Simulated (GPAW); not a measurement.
# Band structure of BaS

BaS, cubic, space group Fm3̄m (No. 225); a = 6.388 Å. The bands below were computed with PBE in GPAW (a plane-wave cutoff of 450 eV). Dots are the computed points. Zero is the top of the valence band.

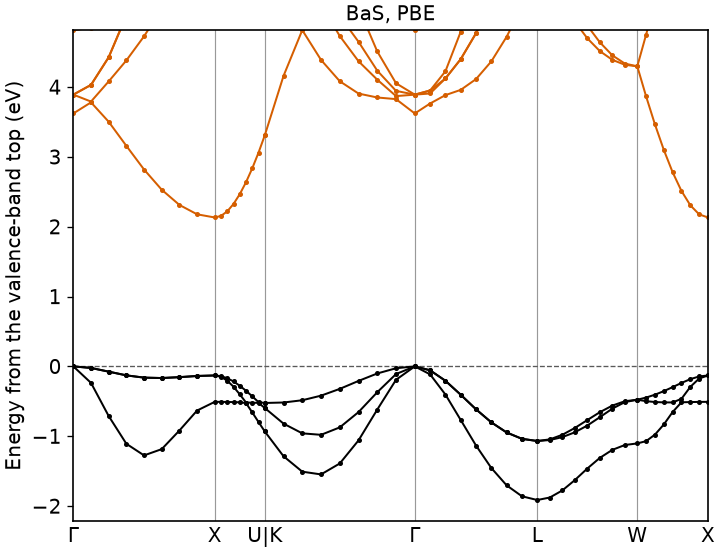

Along this path the valence-band top lies at Γ and the conduction-band bottom at X. The gap between them is 2.13 eV and indirect; the smallest vertical gap is 2.26 eV, at X. The uppermost set of filled bands, three in number, spans 1.9 eV on these lines. PBE as a rule gives too small a gap, so the measured one is probably larger. Spin–orbit coupling isn't included.

```
point  highest filled (eV)  lowest empty (eV)  difference (eV)
    Γ                 0.00               3.62             3.62
    X                −0.13               2.13             2.26
    U                −0.52               3.31             3.83
    K                −0.52               3.31             3.83
    L                −1.07               5.56             6.63
    W                −0.48               4.30             4.77
```

Some of these levels lie outside the frame of the plot.

Wall times in the study that this comes from, which may hold more runs than are used here (GPAW, PBE, BaS, 2 atoms, cutoff 450 eV), all on 8 MPI ranks of Arm Neoverse V1, shared host:

| run | k-mesh | wall time |
| --- | --- | --- |
| SCF | 6×6×6 | 4.8 s |
| bands | – | 6.4 s |

Each time is that of one step. Some steps read the files of earlier runs, which need not all be listed here.
